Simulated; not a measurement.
# What other settings do to the phonons of SmCd (P4/mmm)

Aim: a phonon run on SmCd (P4/mmm) at the usual settings, then tests of other inputs against it.

Method: DFT PBEsol, scalar-relativistic, plane waves, PAW.

In doubt: a part-filled 4f shell, where there is one, can sit in one of many states, so energies may not be the lowest and differences between runs may mislead; derivatives with an open 4f shell can jump between states, which bears on forces and vibrations.

**1. The starting structure**

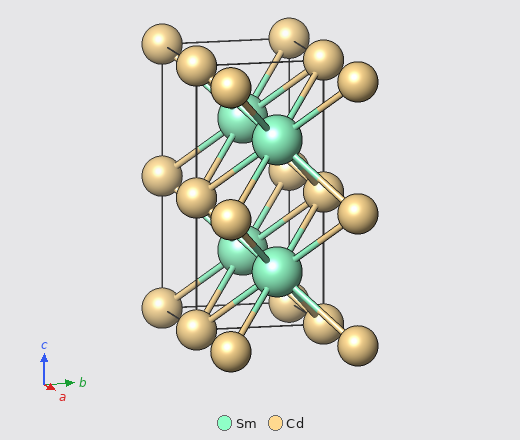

The starting structure, seen slightly off an axis (samarium green, cadmium orange). 2×1×1 cells are drawn. Some periodic images of atoms are drawn too.

As a file:

```cif
data_structure
_symmetry_space_group_name_H-M 'P4/mmm'
_symmetry_Int_Tables_number 123
_cell_length_a 3.7923
_cell_length_b 3.7923
_cell_length_c 3.8619
_cell_angle_alpha 90.000
_cell_angle_beta 90.000
_cell_angle_gamma 90.000
_cell_volume 55.54
loop_
_atom_site_label
_atom_site_type_symbol
_atom_site_symmetry_multiplicity
_atom_site_Wyckoff_symbol
_atom_site_fract_x
_atom_site_fract_y
_atom_site_fract_z
_atom_site_occupancy
Sm1 Sm 1 d 0.50000 0.50000 0.50000 1
Cd1 Cd 1 a 0.00000 0.00000 0.00000 1
```

**2. Zone-centre response**

The cell comes from relaxations at this level that are not shown. The zone centre comes first: it holds the modes that light can see, as far as symmetry allows. No field response is asked, since the mesh shows no gap.

input.yaml reads:

```yaml
crystal:
  lattice:
    - [3.7922672252, 0.0, 0.0]
    - [0.0, 3.7922672252, 0.0]
    - [0.0, 0.0, 7.7237984585]
  atoms:
    - { symbol: Sm, position: [0.5, 0.5, 0.25], spin: 6.3 }
    - { symbol: Sm, position: [0.5, 0.5, 0.75], spin: -6.3 }
    - { symbol: Cd, position: [0.0, 0.0, 0.0] }
    - { symbol: Cd, position: [0.0, 0.0, 0.5] }
kpoints:
  mp_grid: { grid: [12, 12, 6] }
hamiltonian:
  xc: pbesol
scf:
  occupations: { method: gaussian, width: 0.15 }
output:
  eigenvalues: true
  populations: true
magnetization:
  spin_polarized: true
phonons:
  method: dfpt
```

The run is started by

```bash
$ dft run input.yaml --threads 8 --pin off --max-ram 14336MiB --backend cpu --events-out ev --progress --plain --runs-dir out
```

Numbers of over 12 decimals in the logs are rounded to 6 here.

The program printed:

```text
Warning: where an SCF of this run starts from atoms to list the orders of its open shells, Sm (site 0, from 0) starts with 5.22 μB on its 4f shell and 0.78 μB on its 5d shell, in the place of the 6.30 μB that the deck gives it: its open shells can hold no more by Hund's first rule. To start from spheres of the given moment, type scf.initial_density.shell_occupations: []
Warning: where an SCF of this run starts from atoms to list the orders of its open shells, Sm (site 1, from 0) starts with -5.22 μB on its 4f shell and -0.78 μB on its 5d shell, in the place of the -6.30 μB that the deck gives it: its open shells can hold no more by Hund's first rule. To start from spheres of the given moment, type scf.initial_density.shell_occupations: []
Sm: projections on atomic orbitals take those of the free atom [Kr 4d10] 4f6 5s2 5p6 5d0 6s2, of charge +0.00 (hamiltonian.pseudopotentials.projection_atoms); the dataset's partial waves leave at most 1.0e-3 of an orbital's norm unspanned inside its sphere
zone centre: on kpoints.mp_grid the ground state, and the responses unless they are solved on pairs of k-points, stand on 196 of the mesh's 864 k-points, reduced under 4 symmetry operations, with k and −k counted as one. Each operation leaves every solved displacement unchanged or reverses it
Engine: dft, x86_64-unknown-linux-gnu
Pseudopotentials: kind: paw
Pseudopotential: Sm, paw, valence charge 16, recommended cutoff 420 eV (normal), Sm.paw
Pseudopotential: Cd, paw, valence charge 20, recommended cutoff 420 eV (normal), Cd.paw
Functional definition: PBEsol
  exchange = pbesol_x
  correlation = pbesol_c
Crystal: 4 atoms, lattice volume = 111.078 Å³
Basis set: ecut = 420 eV, 2161 PW (Γ), exchange–correlation on 54×54×108 points (8 copies of the dense FFT grid, shifted against one another)
Bands: 51, of which v1, the nominal top of the filled ones, is band 36 counted from 1 (35 counted from 0)
Symmetry: 16 space group operations
Space group: P4/mmm (ITA 123), of the structure as read, at distance tolerance 4.8e-5 Å
Magnetic group: BNS 123.348 (UNI 1008), of the structure as read, at distance tolerance 4.8e-5 Å
k-points: 112 of 864
Non-local potential: Sm, projectors of the file, l = 0: 3, l = 1: 2, l = 2: 2, l = 3: 3
Non-local potential: Cd, projectors of the file, l = 0: 3, l = 1: 2, l = 2: 2, l = 3: 1
PAW form: soft (Blöchl's): semilocal exchange-correlation on the pseudo side does not see the compensation charge
PAW frozen core: Sm, regenerated for the run's functional, and the local potential with it (the file was generated under x = pbe(κ = 0.804, μ = 0.219515), c = pbe(β = 0.066725))
PAW frozen core: Cd, regenerated for the run's functional, and the local potential with it (the file was generated under x = pbe(κ = 0.804, μ = 0.219515), c = pbe(β = 0.066725))
PAW one-centre angular grid: Sm, 590 points (default); XC on 64 Gauss nodes
PAW one-centre angular grid: Cd, 590 points (default); XC on 64 Gauss nodes
Initial density: superposition of atomic densities (chi_scale 0.1, normalization cell)
Starting moments: Σ|m| = 12.6 μB on 2 of 4 sites
Starting magnetic order: antiferromagnet; a translation exchanges its spin sublattices: spin-degenerate at every k-point
Initial wavefunctions: pseudopotential atomic-orbital guess
Functional: x = pbesol(κ = 0.804, μ = 0.123457), c = pbesol(β = 0.046)
SCF 1 converged in 12 iterations: F = -32659.024546 eV  dr2 = 8.36e-8
  greatest PAW one-centre occupation: 1.000 electrons in one spin orbital (limit 2), on the Cd atom at site 3 (counted from 0), in its partial waves of l = 0
a single point of the input's cell can leave the moments in the input for a lower state (scf.lower_state_search): this run first made a single point of its cell. This run's own SCFs start from the density of the state that the single point found, with the moments in the input. The single point stayed on the moments in the input.
k-points: 196 of 864 (irreducible under 4 space group operations, time reversal used)
Initial density: read from a saved state, or passed on in memory by an earlier SCF of this step, an earlier step, the calling program or the single point that the run made first
Stability of the state it starts from, as read at its close in the collinear treatment: not read negative (Ritz values of 1 − χ₀K, real part plus size of imaginary part, from 0.62 to 0.87, by its mixing steps under the symmetry group of the SCF that read it); its run was given moments
Starting moments: Σ|m| = 12.6 μB on 2 of 4 sites; this step starts from the density that it was given
iter 1 solved again at ethr=2.43e-8 eV; its pass at ethr=3.10e-3 eV (dr2=1.75e-5 eV) is discarded
SCF iter   1: F=—  HF=-32659.024548 eV  |F-HF|=—  |Δ(HF+E_count)|=         —  Δρ=8.35e-7 (↑8.35e-7 ↓8.35e-7)  dr2=2.42e-9  dr2_m=2.02e-10  M=0.000 μB ∫|m|=11.975 μB  β_m=0.65  ethr=2.43e-8  ⟨swp⟩=4.0  Hψ=66366  notcnv=0
preconditioner: auto → Kerker (q_TF=auto, 2.538 Å⁻¹)  [metal: Δε(μ)=0.002 eV  Ē_g=10.611 eV  σ=0.150 eV  W_gap=0.01  n_scr=38 (ndim 8)  ℏωp=25.4 eV  f_vac=0.000  D(μ)=17.29/eV (n_scr^D=296)]
spin=Collinear: Kerker preconditioning applied to the charge; magnetization (m = ρ↑ − ρ↓) channel mixes plain (no charge-response kernel on spin).
SCF iter   2: F=—  HF=-32659.024546 eV  |F-HF|=—  |Δ(HF+E_count)|=   1.99e-6  Δρ=3.91e-7 (↑3.91e-7 ↓3.91e-7)  dr2=7.80e-10  dr2_m=1.66e-11  M=0.000 μB ∫|m|=11.975 μB  β_m=0.52  ethr=3.36e-12  ⟨swp⟩=3.0  Hψ=21775  notcnv=0
SCF iter   3: F=—  HF=-32659.024546 eV  |F-HF|=—  |Δ(HF+E_count)|=  7.28e-12  Δρ=3.24e-7 (↑3.24e-7 ↓3.24e-7)  dr2=4.79e-10  dr2_m=1.77e-11  M=0.000 μB ∫|m|=11.975 μB  β_m=0.76  ethr=1.08e-12  ⟨swp⟩=2.0  Hψ=11314  notcnv=0
SCF iter   4: F=—  HF=-32659.024546 eV  |F-HF|=—  |Δ(HF+E_count)|=  3.02e-10  Δρ=8.49e-8 (↑8.49e-8 ↓8.49e-8)  dr2=2.20e-11  dr2_m=1.47e-12  M=0.000 μB ∫|m|=11.975 μB  β_m=0.77  ethr=1.00e-12  ⟨swp⟩=2.0  Hψ=15684  notcnv=0
SCF iter   5: F=—  HF=-32659.024546 eV  |F-HF|=—  |Δ(HF+E_count)|=  1.82e-11  Δρ=7.11e-8 (↑7.11e-8 ↓7.11e-8)  dr2=1.88e-11  dr2_m=2.33e-12  M=0.000 μB ∫|m|=11.975 μB  β_m=0.88  ethr=1.00e-12  ⟨swp⟩=1.0  Hψ=9996  notcnv=0
SCF iter   6: F=—  HF=-32659.024546 eV  |F-HF|=—  |Δ(HF+E_count)|=  3.64e-12  Δρ=4.06e-8 (↑4.06e-8 ↓4.06e-8)  dr2=6.44e-12  dr2_m=4.04e-13  M=0.000 μB ∫|m|=11.975 μB  β_m=0.94  ethr=1.00e-12  ⟨swp⟩=1.0  Hψ=9996  notcnv=0
SCF iter   7: F=-32659.024546 eV  HF=-32659.024546 eV  |F-HF|=0.00e0  |Δ(HF+E_count)|=  3.64e-12  Δρ=3.30e-8 (↑3.30e-8 ↓3.30e-8)  dr2=1.59e-12  dr2_m=6.45e-13  M=0.000 μB ∫|m|=11.975 μB  ethr=1.00e-12  ⟨swp⟩=4.5  Hψ=41061  notcnv=0
SCF 2 converged in 7 iterations: F = -32659.024546 eV  dr2 = 1.59e-12
DFPT response loops at Γ: preconditioner auto → Kerker (q_TF=auto, 2.538 Å⁻¹) (partly filled bands, converged f_vac=0.000); β = 1.00, the filter's whole step (`scf.mixing.beta` (0.30) is not read by the response loops under this deck's `scf.mixing.preconditioner`; to damp them name `kerker` or `kerker_dos`, under which they read `scf.mixing.beta`, and type it under 1.00, their step now; both keys bind the ground state too); Broyden in place of MSR1
SCF converged after 7 iterations
Magnetization: 0.0000 μB (36.0000 up, 36.0000 down)
Absolute magnetization: 11.9826 μB (∫|ρ↑−ρ↓|, with the PAW one-centre terms)
Spin contamination: 5.4893 ħ² per cell (⟨S²⟩ above its minimum at these occupations)
Per-site moments (μB) at R_I (Å): [(5.731184, 1.363075), (-5.731184, 1.363075), (3.050038028656808e-16, 1.363075), (-2.771036082894374e-16, 1.363075)]
Free energy (F): -32659.024546 eV
Harris-Foulkes:  -32659.024546 eV  (|F-HF|=0.00e0)
Internal energy: -32658.829988 eV  (E = F + TS)
E sigma→0 (E₀):  -32658.927267 eV
Entropy (-TS):   -0.194558 eV (-48.639 meV/atom)
Fermi energy:    12.570406 eV
--- Per-component energies (eV) ---
  E_band       = -839.814570
  E_kinetic    = 1677.764517
  E_local      = -9489.994279  (includes V_loc(G=0)·N_el)
  E_nonlocal   = 880.342836
  E_hartree    = 4214.606586
  E_xc         = -700.725704
  E_vxc        = -826.068107  (∫ρ·V_xc dr)
  E_paw        = -20280.862228  (= ΣΔE_a)
  E_vpaw       = -1511.072825  (= ΣTr[D̂ρ^β])
  E_aug_tail   = 0.000024  (compensation charges beyond the density's cutoff)
  E_ewald      = -8961.669177
  E_core_change = 1.707435  (= ΣΔE_core)
  E_smearing   = -0.194558  (= −TS)
  E_closure    = 0.000000  (closes the sum)
  Σ components = -32659.024546   (vs F -32659.024546, Δ=0.00e0)
--- Band table (eV; the first three rows and the last of 392) ---
  k-point 0 ↑: bands = [... 32 lower, 12.3201, 12.4393, 12.4977, 12.4977, 12.8416, 13.1488, 13.7282, 14.3593, ... 11 higher]
  k-point 1 ↑: bands = [... 32 lower, 12.3185, 12.4390, 12.4969, 12.4969, 12.8436, 13.1133, 13.7233, 14.4444, ... 11 higher]
  k-point 2 ↑: bands = [... 32 lower, 12.3153, 12.4385, 12.4954, 12.4954, 12.8476, 12.9005, 13.7135, 14.6722, ... 11 higher]
  k-point 195 ↓: bands = [... 32 lower, 12.0961, 12.2726, 12.2726, 12.3468, 12.5828, 12.6771, 12.6771, 14.5223, ... 11 higher]
--- Phonons (Γ-DFPT): 6 representative perturbations + reference, on 196 of 864 k-points (Σ response iterations 39) ---
  k mesh reduced under 4 symmetry operations, with k and −k counted as one. Each operation leaves every solved displacement unchanged or reverses it
  ASR residual: 8.262e-5 → 0.000e0 eV/Å²; symmetrization residual: 7.132e-5 eV/Å²
  ASR residual per site (eV/Å²): 8.26e-5 4.52e-5 5.48e-5 5.48e-5
  Γ frequencies (cm⁻¹): 0.00 0.00 0.00 74.74 75.34 75.34 85.46 85.46 89.62 108.06 108.06 110.08
  non-analytic LO–TO correction: not included (Born effective charges unavailable; polar crystals: no LO–TO splitting at Γ)
--- Löwdin populations: 4 sites ---
  site symbol       q [e]    m [muB]
     0     Sm     16.8284     6.0395
     1     Sm     16.8284    -6.0395
     2     Cd     18.9307     0.0000
     3     Cd     18.9307     0.0000
  spilling = 0.006693 (of n_electrons = 72.000000)
```

Wall time 1.7 min (8 threads of AMD EPYC 9R45, shared host); peak memory 5.1 GiB.

This step gave:

```yaml
absolute_magnetization: 11.98 μB
site_moments: 5.731, -5.731, 3.05e-16, -2.77e-16 μB
volume_per_atom: 27.77 Å³
gap_on_the_k_mesh: 0 eV
sum_rule_residual_before_enforcement: 8.26e-5 eV/Å²
highest_optical_mode_at_the_zone_centre_no_lo_to_term: 110.1 cm⁻¹
lowest_optical_zone_centre_mode: 74.74 cm⁻¹
```

Patterns of degenerate modes are one choice out of their space. Modes at Γ, with each element's share of the kinetic energy:

| mode | frequency (cm⁻¹) | Sm % | Cd % |
| --- | --- | --- | --- |
| 1 | 0.0 | 57 | 43 |
| 2 | 0.0 | 57 | 43 |
| 3 | 0.0 | 57 | 43 |
| 4 | 74.7 | 0 | 100 |
| 5 | 75.3 | 100 | 0 |
| 6 | 75.3 | 100 | 0 |
| 7 | 85.5 | 0 | 100 |
| 8 | 85.5 | 0 | 100 |
| 9 | 89.6 | 100 | 0 |
| 10 | 108.1 | 43 | 57 |
| 11 | 108.1 | 43 | 57 |
| 12 | 110.1 | 43 | 57 |

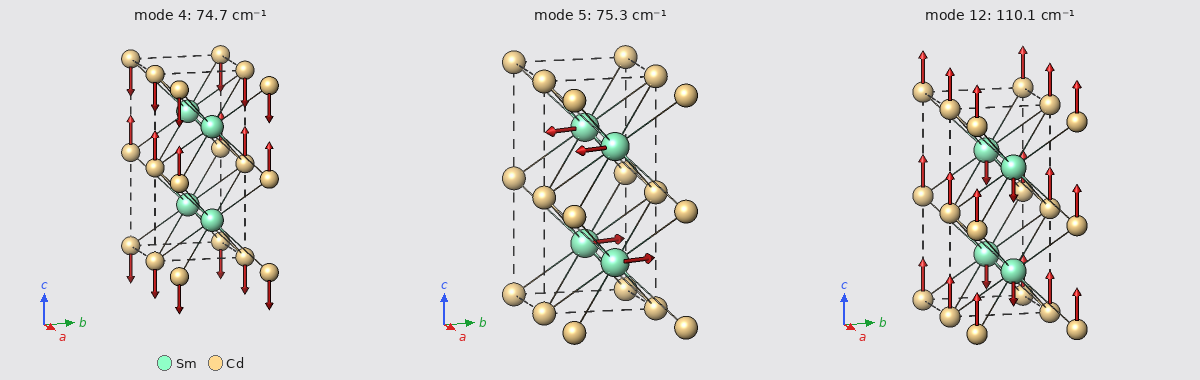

Displacement patterns of modes 4, 5 and 12 at Γ; arrows are exaggerated. 2×1×1 cells are drawn. Some periodic images of atoms are drawn too.

Before it was imposed, the acoustic sum rule was missed by 8.3e-5 eV/Å². Small misses are needed for a sound result but don't prove that mesh and cutoff are converged. The lowest optical mode is real, 74.7 cm⁻¹.

[end of part 1 of 2]

[Logs are printed without paths, hosts, clocks, repeated set-up lines and the standing remarks that a program may print on its own settings, such as how far it seeks lower states.]

[Hosts, paths, dates, database ids (printed as entryN), source tags and the programs' standing remarks are cut or masked in the printed files.]
